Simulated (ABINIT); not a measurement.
# CsSnBr3 (Pm-3m): G0W0 with ABINIT, start to end, part 2 of 3

Aim: the G0W0 gap of CsSnBr3 (Pm-3m) on PBE, step by step.

ABINIT 10.8.3; PBE and many-body steps on it, plane waves. Known limits of the many-body steps: not at the basis limit; screening runs away on this mesh; no spin-orbit coupling; coarse k mesh.

So far. Step 2 (Ground state): The gap is direct, at (0.500, 0.500, 0.500).

### 3. Bands along the symmetry lines

Level of this step: DFT, PBE, plane waves, norm-conserving pseudopotentials (ABINIT).

Levels along a band path, at the cheap level, show where the edges lie and whether the meshes to come will hold them.

The input, run.abi:

```
acell 3*1.0 Angstrom
rprim 
  5.839005610000 0.000000000000 0.000000000000
  0.000000000000 5.839005610000 0.000000000000
  0.000000000000 0.000000000000 5.839005610000
ntypat 3
znucl 55 50 35
natom 5
typat 1 2 3 3 3
xred 
  0.000000000000 0.000000000000 0.000000000000
  0.500000000000 0.500000000000 0.500000000000
  0.500000000000 0.000000000000 0.500000000000
  0.500000000000 0.500000000000 0.000000000000
  0.000000000000 0.500000000000 0.500000000000
pp_dirpath "pseudos"
pseudos "Cs.upf, Sn.upf, Br.upf"
ecut 38
iscf -2
irdden 1
kptopt 0
nkpt 26
kpt 
  0.00000000 0.00000000 0.00000000
  0.00000000 0.12500000 0.00000000
  0.00000000 0.25000000 0.00000000
  0.00000000 0.37500000 0.00000000
  0.00000000 0.50000000 0.00000000
  0.12500000 0.50000000 0.00000000
  0.25000000 0.50000000 0.00000000
  0.37500000 0.50000000 0.00000000
  0.50000000 0.50000000 0.00000000
  0.37500000 0.37500000 0.00000000
  0.25000000 0.25000000 0.00000000
  0.12500000 0.12500000 0.00000000
  0.00000000 0.00000000 0.00000000
  0.12500000 0.12500000 0.12500000
  0.25000000 0.25000000 0.25000000
  0.37500000 0.37500000 0.37500000
  0.50000000 0.50000000 0.50000000
  0.37500000 0.50000000 0.37500000
  0.25000000 0.50000000 0.25000000
  0.12500000 0.50000000 0.12500000
  0.00000000 0.50000000 0.00000000
  0.50000000 0.50000000 0.50000000
  0.50000000 0.50000000 0.37500000
  0.50000000 0.50000000 0.25000000
  0.50000000 0.50000000 0.12500000
  0.50000000 0.50000000 0.00000000
istwfk *1
nband 48
nbdbuf 2
tolwfr 1e-08
nstep 40
prtwf 0
prtvol 0
indata_prefix "in"
outdata_prefix "out"
tmpdata_prefix "tmp"
```

Launch:

```bash
OMP_NUM_THREADS=1 mpirun -n 4 abinit run.abi > log
```

Numbers of over 12 decimals in the logs are rounded to 6 here.

The log of the run:

```text
.Version 10.8.3 of ABINIT. v10.8.2 released Aug 2026.

 Symmetries : space group Pm -3 m (#221); Bravais cP (primitive cubic)
[... echo of the input left out ...]
== DATASET  1 ==================================================================
-   mpi_nproc: 4, omp_nthreads: 1 (-1 if OMP is not activated)

--- !DatasetInfo
iteration_state: {dtset: 1, }
dimensions: {natom: 5, nkpt: 26, mband: 48, nsppol: 1, nspinor: 1, nspden: 1, mpw: 15155, }
cutoff_energies: {ecut:  38.0, pawecutdg:  -1.0, }
electrons: {nelect:   8.20000000E+01, charge:   0.00000000E+00, occopt:   1.00000000E+00, tsmear:   1.00000000E-02, }

 Real(R)+Recip(G) space primitive vectors, cartesian coordinates (Bohr,Bohr^-1):
 R(1)= 11.0341215  0.0000000  0.0000000  G(1)=  0.0906280  0.0000000  0.0000000
 R(2)=  0.0000000 11.0341215  0.0000000  G(2)=  0.0000000  0.0906280  0.0000000
 R(3)=  0.0000000  0.0000000 11.0341215  G(3)=  0.0000000  0.0000000  0.0906280
 Unit cell volume ucvol=  1.3434245E+03 bohr^3
 Angles (23,13,12)=  9.00000000E+01  9.00000000E+01  9.00000000E+01 degrees

 getcut: wavevector=  0.0000  0.0000  0.0000  ngfft=  64  64  64
         ecut(hartree)=     38.000   => boxcut(ratio)=   2.09019

--- Pseudopotential description ------------------------------------------------
- Cs Generated using ONCVPSP code by D. R. Hamann
- 55.00000   9.00000  171031                  znucl, zion, pspdat
12 -101130 3 -1 2414                          pspcod,pspxc,lmax,lloc,mmax
     nproj     2     2     2     2
  pspatm : epsatm=   22.81663564
         --- l  ekb(1:nproj) -->
             0    6.176104    0.756334
             1    6.263084    0.786397
             2    3.737592    0.906929
[...]
pspatm: atomic psp has been read  and splines computed

- Sn Generated using ONCVPSP code by D. R. Hamann
- 50.00000  22.00000  171031                  znucl, zion, pspdat
12 -101130 2 -1 1628                          pspcod,pspxc,lmax,lloc,mmax
     nproj     2     2     2     0
  pspatm : epsatm=   27.31087254
         --- l  ekb(1:nproj) -->
[...]
pspatm: atomic psp has been read  and splines computed

- Br Generated using ONCVPSP code by D. R. Hamann
- 35.00000  17.00000  171031                  znucl, zion, pspdat
12 -101130 2 -1 1098                          pspcod,pspxc,lmax,lloc,mmax
     nproj     2     2     2     0
  pspatm : epsatm=   32.00824270
         --- l  ekb(1:nproj) -->
[...]
pspatm: atomic psp has been read  and splines computed

--------------------------------------------------------------------------------

================================================================================
 prteigrs : about to open file out_EIG
 Non-SCF case, kpt    1 (  0.00000  0.00000  0.00000), residuals and eigenvalues=
  5.31E-09  1.81E-09  2.85E-09  4.48E-09  3.45E-09  3.71E-09  4.49E-09  2.70E-09
[...]
Non-SCF case, kpt   25 (  0.50000  0.50000  0.12500), residuals and eigenvalues=
[...]
Non-SCF case, kpt   26 (  0.50000  0.50000  0.00000), residuals and eigenvalues=
[...]
-1.2832E-02 -1.1077E-02 -1.1077E-02  1.6119E-02  7.2390E-02  1.4586E-01
  1.4586E-01  2.5261E-01  2.7007E-01  2.8605E-01  2.8994E-01  3.0365E-01

--- !ResultsGS
iteration_state: {dtset: 1, }
comment   : Summary of ground state results
lattice_vectors:
- [ 11.0341215,   0.0000000,   0.0000000, ]
- [  0.0000000,  11.0341215,   0.0000000, ]
- [  0.0000000,   0.0000000,  11.0341215, ]
lattice_lengths: [  11.03412,   11.03412,   11.03412, ]
lattice_angles: [ 90.000,  90.000,  90.000, ] # degrees, (23, 13, 12)
lattice_volume:   1.3434245E+03
convergence: {deltae:  0.000E+00, res2:  0.000E+00, residm:  9.985E-09, diffor:  0.000E+00, }
etotal    :  -6.51293809E+02
entropy   :   0.00000000E+00
fermie    :   1.08042188E-01
cartesian_stress_tensor: null
pressure_GPa: null
xred      :
- [  0.0000E+00,   0.0000E+00,   0.0000E+00, Cs]
- [  5.0000E-01,   5.0000E-01,   5.0000E-01, Sn]
- [  5.0000E-01,   0.0000E+00,   5.0000E-01, Br]
- [  5.0000E-01,   5.0000E-01,   0.0000E+00, Br]
- [  0.0000E+00,   5.0000E-01,   5.0000E-01, Br]
cartesian_forces: null
force_length_stats: {min: null, max: null, mean: null, }

 Integrated electronic density in atomic spheres:
 ------------------------------------------------
 Atom  Sphere_radius  Integrated_density
[...]
================================================================================

 ----iterations are completed or convergence reached----

 Mean square residual over all n,k,spin=   61.137E-10; max=  99.846E-10
 reduced coordinates (array xred) for    5 atoms
[...]
0.500000000000      0.500000000000      0.000000000000
       0.000000000000      0.500000000000      0.500000000000

 cartesian coordinates (angstrom) at end:
    1      0.000000     0.000000     0.000000
    2      2.919503     2.919503     2.919503
    3      2.919503     0.000000     2.919503
    4      2.919503     2.919503     0.000000
    5      0.000000     2.919503     2.919503
 length scales=  1.889726125908  1.889726125908  1.889726125908 bohr
              =  1.000000000000  1.000000000000  1.000000000000 angstroms
 prteigrs : about to open file out_EIG
 Eigenvalues (hartree) for nkpt=  26  k points:
 kpt#   1, nband= 48, wtk=  1.00000, kpt=  0.0000  0.0000  0.0000 (reduced coord)
[...]
kpt#   2, nband= 48, wtk=  1.00000, kpt=  0.0000  0.1250  0.0000 (reduced coord)
[...]
kpt#   3, nband= 48, wtk=  1.00000, kpt=  0.0000  0.2500  0.0000 (reduced coord)
[...]
kpt#  25, nband= 48, wtk=  1.00000, kpt=  0.5000  0.5000  0.1250 (reduced coord)
[...]
kpt#  26, nband= 48, wtk=  1.00000, kpt=  0.5000  0.5000  0.0000 (reduced coord)
[...]
-0.07484   -0.03716   -0.01306   -0.01283   -0.01283   -0.01108   -0.01108    0.01612
   0.07239    0.14586    0.14586    0.25261    0.27007    0.28605    0.28994    0.30365

== END DATASET(S) ==============================================================
================================================================================

 -outvars: echo values of variables after computation  --------
            nband          48
             nkpt          26
          spgroup         221
 [... the other variables as echoed above ...]

 Calculation completed.
```

The job ended after 4.1 min (4 MPI ranks of Intel Xeon Platinum 8259CL at 2.50GHz (Skylake/Cascade Lake), shared host; peak memory 0.71 GiB; 16 min of CPU time).

Numbers from this step:

| Item | Value |
| --- | --- |
| gap | 0.5029 eV |
| k of the valence top | 0.5, 0.5, 0.5 |
| k of the conduction bottom | 0.5, 0.5, 0.5 |
| least direct gap | 0.5029 eV |

The gap is 0.503 eV, as in the run before at this level.

Electronic bands along the path, in eV, zero at the top of the highest filled band:

```
    point  band 38  band 39  band 40  band 41  band 42  band 43  band 44  band 45
        Γ    -2.99    -2.86    -2.86    -2.86     2.26     3.30     3.30     3.95
        X    -3.12    -2.97    -2.97    -1.99     1.49     3.69     4.33     4.34
        M    -3.24    -3.24    -2.50    -0.97     1.03     1.03     3.93     4.41
        Γ    -2.99    -2.86    -2.86    -2.86     2.26     3.30     3.30     3.95
        R    -2.49    -2.49    -2.49     0.00     0.50     0.50     0.50     3.75
        X    -3.12    -2.97    -2.97    -1.99     1.49     3.69     4.33     4.34
jump to R    -2.49    -2.49    -2.49     0.00     0.50     0.50     0.50     3.75
        M    -3.24    -3.24    -2.50    -0.97     1.03     1.03     3.93     4.41
```

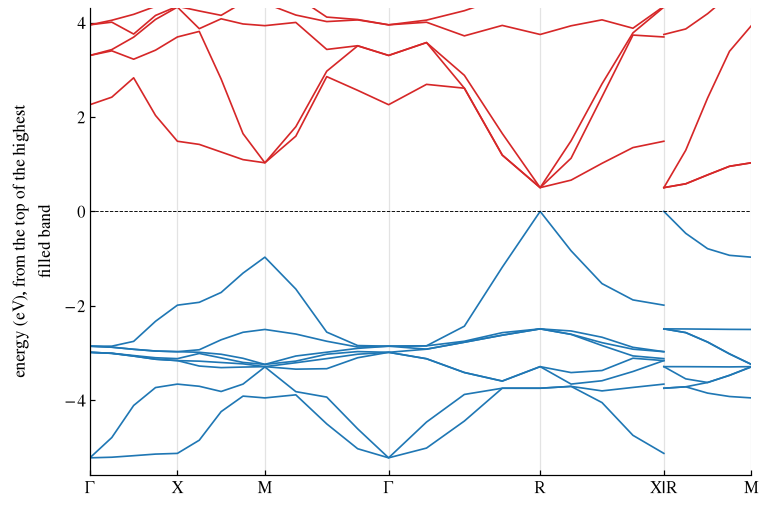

Electronic bands along the path; lines of filled and empty bands in two colours.

### 4. Empty states on the mesh, 2×2×2 mesh, 347 bands

The sums over transitions need many empty states on a uniform mesh; this step solves for them.

The input, run.abi:

```
acell 3*1.0 Angstrom
rprim 
  5.839005610000 0.000000000000 0.000000000000
  0.000000000000 5.839005610000 0.000000000000
  0.000000000000 0.000000000000 5.839005610000
ntypat 3
znucl 55 50 35
natom 5
typat 1 2 3 3 3
xred 
  0.000000000000 0.000000000000 0.000000000000
  0.500000000000 0.500000000000 0.500000000000
  0.500000000000 0.000000000000 0.500000000000
  0.500000000000 0.500000000000 0.000000000000
  0.000000000000 0.500000000000 0.500000000000
pp_dirpath "pseudos"
pseudos "Cs.upf, Sn.upf, Br.upf"
ecut 38
ngkpt 2 2 2
nshiftk 1
shiftk 0 0 0
kptopt 1
chksymbreak 0
iscf -2
irdden 1
istwfk *1
nband 347
nbdbuf 30
tolwfr 1e-09
nstep 60
prtvol 0
indata_prefix "in"
outdata_prefix "out"
tmpdata_prefix "tmp"
```

The log of the run:

```text
.Version 10.8.3 of ABINIT. v10.8.2 released Aug 2026.

 Symmetries : space group Pm -3 m (#221); Bravais cP (primitive cubic)
[... echo of the input left out ...]
== DATASET  1 ==================================================================
-   mpi_nproc: 4, omp_nthreads: 1 (-1 if OMP is not activated)

--- !DatasetInfo
iteration_state: {dtset: 1, }
dimensions: {natom: 5, nkpt: 4, mband: 347, nsppol: 1, nspinor: 1, nspden: 1, mpw: 15155, }
cutoff_energies: {ecut:  38.0, pawecutdg:  -1.0, }
electrons: {nelect:   8.20000000E+01, charge:   0.00000000E+00, occopt:   1.00000000E+00, tsmear:   1.00000000E-02, }

 Real(R)+Recip(G) space primitive vectors, cartesian coordinates (Bohr,Bohr^-1):
 R(1)= 11.0341215  0.0000000  0.0000000  G(1)=  0.0906280  0.0000000  0.0000000
 R(2)=  0.0000000 11.0341215  0.0000000  G(2)=  0.0000000  0.0906280  0.0000000
 R(3)=  0.0000000  0.0000000 11.0341215  G(3)=  0.0000000  0.0000000  0.0906280
 Unit cell volume ucvol=  1.3434245E+03 bohr^3
 Angles (23,13,12)=  9.00000000E+01  9.00000000E+01  9.00000000E+01 degrees

 getcut: wavevector=  0.0000  0.0000  0.0000  ngfft=  64  64  64
         ecut(hartree)=     38.000   => boxcut(ratio)=   2.09019

--- Pseudopotential description ------------------------------------------------
- Cs Generated using ONCVPSP code by D. R. Hamann
- 55.00000   9.00000  171031                  znucl, zion, pspdat
12 -101130 3 -1 2414                          pspcod,pspxc,lmax,lloc,mmax
     nproj     2     2     2     2
  pspatm : epsatm=   22.81663564
         --- l  ekb(1:nproj) -->
             0    6.176104    0.756334
             1    6.263084    0.786397
             2    3.737592    0.906929
[...]
pspatm: atomic psp has been read  and splines computed

- Sn Generated using ONCVPSP code by D. R. Hamann
- 50.00000  22.00000  171031                  znucl, zion, pspdat
12 -101130 2 -1 1628                          pspcod,pspxc,lmax,lloc,mmax
     nproj     2     2     2     0
  pspatm : epsatm=   27.31087254
         --- l  ekb(1:nproj) -->
[...]
pspatm: atomic psp has been read  and splines computed

- Br Generated using ONCVPSP code by D. R. Hamann
- 35.00000  17.00000  171031                  znucl, zion, pspdat
12 -101130 2 -1 1098                          pspcod,pspxc,lmax,lloc,mmax
     nproj     2     2     2     0
  pspatm : epsatm=   32.00824270
         --- l  ekb(1:nproj) -->
[...]
pspatm: atomic psp has been read  and splines computed

--------------------------------------------------------------------------------

================================================================================
 prteigrs : about to open file out_EIG
 Non-SCF case, kpt    1 (  0.00000  0.00000  0.00000), residuals and eigenvalues=
  5.69E-10  2.90E-10  4.18E-10  4.17E-10  7.77E-10  3.60E-10  3.45E-10  2.08E-10
  2.43E-10  4.17E-10  1.80E-10  7.56E-10  9.71E-10  1.11E-10  2.36E-10  5.32E-10
  1.20E-10  7.92E-10  6.40E-11  1.88E-10  4.71E-10  9.15E-10  2.38E-10  4.50E-10
[...]
-4.6808E+00 -3.0553E+00 -3.0553E+00 -3.0553E+00 -2.1458E+00 -2.1458E+00
 -2.1458E+00 -2.1442E+00 -2.1442E+00 -2.1442E+00 -2.1442E+00 -2.1442E+00
 -2.1442E+00 -2.1397E+00 -2.1397E+00 -2.1397E+00 -2.1397E+00 -2.1397E+00
[...]
2.6311E+00  2.6319E+00  2.6319E+00  2.6319E+00  2.6352E+00  2.6352E+00
  2.6352E+00  2.6478E+00  2.6479E+00  2.6528E+00  2.6528E+00  2.6529E+00
  2.6584E+00  2.6584E+00  2.6586E+00  2.6869E+00  2.6881E+00
 prteigrs : prtvol=0 or 1, do not print more k-points.

--- !ResultsGS
iteration_state: {dtset: 1, }
comment   : Summary of ground state results
lattice_vectors:
- [ 11.0341215,   0.0000000,   0.0000000, ]
- [  0.0000000,  11.0341215,   0.0000000, ]
- [  0.0000000,   0.0000000,  11.0341215, ]
lattice_lengths: [  11.03412,   11.03412,   11.03412, ]
lattice_angles: [ 90.000,  90.000,  90.000, ] # degrees, (23, 13, 12)
lattice_volume:   1.3434245E+03
convergence: {deltae:  0.000E+00, res2:  0.000E+00, residm:  9.960E-10, diffor:  0.000E+00, }
etotal    :  -6.51293809E+02
entropy   :   0.00000000E+00
fermie    :   1.08042188E-01
cartesian_stress_tensor: null
pressure_GPa: null
xred      :
- [  0.0000E+00,   0.0000E+00,   0.0000E+00, Cs]
- [  5.0000E-01,   5.0000E-01,   5.0000E-01, Sn]
- [  5.0000E-01,   0.0000E+00,   5.0000E-01, Br]
- [  5.0000E-01,   5.0000E-01,   0.0000E+00, Br]
- [  0.0000E+00,   5.0000E-01,   5.0000E-01, Br]
cartesian_forces: null
force_length_stats: {min: null, max: null, mean: null, }

 Integrated electronic density in atomic spheres:
 ------------------------------------------------
 Atom  Sphere_radius  Integrated_density
[...]
================================================================================

 ----iterations are completed or convergence reached----

 Mean square residual over all n,k,spin=   49.673E-11; max=  99.600E-11
 reduced coordinates (array xred) for    5 atoms
[...]
0.000000000000      0.500000000000      0.500000000000

 cartesian coordinates (angstrom) at end:
    1      0.000000     0.000000     0.000000
    2      2.919503     2.919503     2.919503
    3      2.919503     0.000000     2.919503
    4      2.919503     2.919503     0.000000
    5      0.000000     2.919503     2.919503
 length scales=  1.889726125908  1.889726125908  1.889726125908 bohr
              =  1.000000000000  1.000000000000  1.000000000000 angstroms
 prteigrs : about to open file out_EIG
 Eigenvalues (hartree) for nkpt=   4  k points:
 kpt#   1, nband=347, wtk=  0.12500, kpt=  0.0000  0.0000  0.0000 (reduced coord)
[...]
2.63113    2.63113    2.63113    2.63194    2.63194    2.63194    2.63518    2.63518
   2.63519    2.64785    2.64786    2.65276    2.65278    2.65291    2.65842    2.65844
   2.65855    2.68693    2.68807
 prteigrs : prtvol=0 or 1, do not print more k-points.

== END DATASET(S) ==============================================================
================================================================================

 -outvars: echo values of variables after computation  --------
            nband         347
             nkpt           4
          spgroup         221
 [... the other variables as echoed above ...]

 Calculation completed.
```

It took 11 min on 4 MPI ranks; peak memory 0.8 GiB.

This step gave:

```
gap                                                           : 0.5029 eV
k of the valence top                                          : 0.5, 0.5, 0.5
k of the conduction bottom                                    : 0.5, 0.5, 0.5
least direct gap                                              : 0.5029 eV
k points computed                                             : 4
lowest point of the top converged band, above the valence top : 65.2866 eV
```

On this mesh the gap is 0.503 eV.

### 5. Screening, 2×2×2 mesh, 317 bands, screening to 119.7 eV

The RPA dielectric matrix is built and inverted for each q.

This step: RPA screening on PBE, plane waves, norm-conserving pseudopotentials.

run.abi: that of step 4 with these lines changed.

```diff
@@ -23,10 +23,11 @@
 chksymbreak 0
-iscf -2
-irdden 1
 istwfk *1
-nband 347
-nbdbuf 30
-tolwfr 1e-09
-nstep 60
-prtvol 0
+occopt 1
+irdwfk 1
+optdriver 3
+nband 317
+ecuteps 4.4
+inclvkb 2
+awtr 1
+symchi 1
 indata_prefix "in"
```

The log of the run:

```text
.Version 10.8.3 of ABINIT. v10.8.2 released Aug 2026.

 Symmetries : space group Pm -3 m (#221); Bravais cP (primitive cubic)
[... echo of the input left out ...]
== DATASET  1 ==================================================================
-   mpi_nproc: 4, omp_nthreads: 1 (-1 if OMP is not activated)

--- !DatasetInfo
iteration_state: {dtset: 1, }
dimensions: {natom: 5, nkpt: 4, mband: 317, nsppol: 1, nspinor: 1, nspden: 1, mpw: 15155, }
cutoff_energies: {ecut:  38.0, pawecutdg:  -1.0, }
electrons: {nelect:   8.20000000E+01, charge:   0.00000000E+00, occopt:   1.00000000E+00, tsmear:   1.00000000E-02, }

 SCREENING: Calculation of the susceptibility and dielectric matrices

 Based on a program developped by R.W. Godby, V. Olevano, G. Onida, and L. Reining.
 Incorporated in ABINIT by V. Olevano, G.-M. Rignanese, and M. Torrent.
.Using double precision arithmetic ; gwpc =  8

[... cell and pseudopotentials left out ...]
--------------------------------------------------------------------------------

 ==== K-mesh for the wavefunctions ====
 Number of points in the irreducible wedge :     4
[... list of points left out ...]
 Together with 48 symmetry operations and time-reversal symmetry
 yields     8 points in the full Brillouin Zone.

 ==== Q-mesh for the screening function ====
 Number of points in the irreducible wedge :     4
[... list of points left out ...]
 Together with 48 symmetry operations and time-reversal symmetry
 yields     8 points in the full Brillouin Zone.

 setmesh: FFT mesh size selected  =    45x   45x   45
          total number of points  =        91125

 vcoul_init : cutoff-mode = AUXILIARY_FUNCTION
 q-points for optical limit:   1
     1)      0.000010    0.000020    0.000030

- screening: taking advantage of time-reversal symmetry
- Maximum band index for partially occupied states nbvw = 41
- Remaining bands to be divided among processors   nbcw = 276
- Number of bands treated by each node ~69

 Number of electrons calculated from density =   82.0000; Expected =   82.0000
 average of density, n =  0.061038
 r_s =    1.5756
 omega_plasma =   23.8317 [eV]

 calculating chi0 at frequencies [eV] :
  1    0.000000E+00    0.000000E+00
  2    0.000000E+00    2.383175E+01

--------------------------------------------------------------------------------
  q-point number  1        q = ( 0.000000, 0.000000, 0.000000) [r.l.u.]
--------------------------------------------------------------------------------
[... chi0 elements left out ...]
 For q-point:  0.000010 0.000020 0.000030
  dielectric constant = 110.3422
  dielectric constant without local fields = 137.9075

  Average fulfillment of the sum rule on Im[epsilon] for q-point    1 :     59.76  [%]
[... wings left out ...]
  q-point number  2        q = ( 0.500000, 0.000000, 0.000000) [r.l.u.]
--------------------------------------------------------------------------------
[... chi0 elements left out ...]
  Average fulfillment of the sum rule on Im[epsilon] for q-point    2 :     63.60  [%]

 [... 2 further q-points ...]
```

The job ended after 5.5 min (4 MPI ranks; peak memory 3.9 GiB).

This step gave:

```yaml
eps_infinity_with_local_fields_on_this_mesh_along_the_program_s_q_direction: 110.3
the_same_without_local_fields: 137.9
plasma_frequency: 23.83 eV
plane_waves_in_the_screening_matrix: 619
```

Local fields lower ε∞ by 20 %. The value itself is an artefact of the mesh, where one narrow direct gap carries too much weight.

(Continued in part 3 of 3.)

[Paths, hosts, dates, memory and timing lines, banners, echoed tables and standing remarks are left out of the program output.]

[Logs are printed without paths, hosts, clocks, repeated set-up lines and the standing remarks that a program may print on its own settings, such as how far it seeks lower states.]

[Runs of the session that timed out or met a known fault of the program may be left out.]

[Hosts, paths, dates, database ids (printed as entryN), source tags and the programs' standing remarks are cut or masked in the printed files.]

[G0W0 gaps are taken among the corrected bands and points alone; a level outside them can change the order at an edge.]

[Where the unnamed code stands beside ABINIT at settings called matched, ABINIT's density can come from a denser mesh and the files from another edition; pairs whose starting gaps differed by over 0.03 eV were left out, so agreement reads better than it is.]
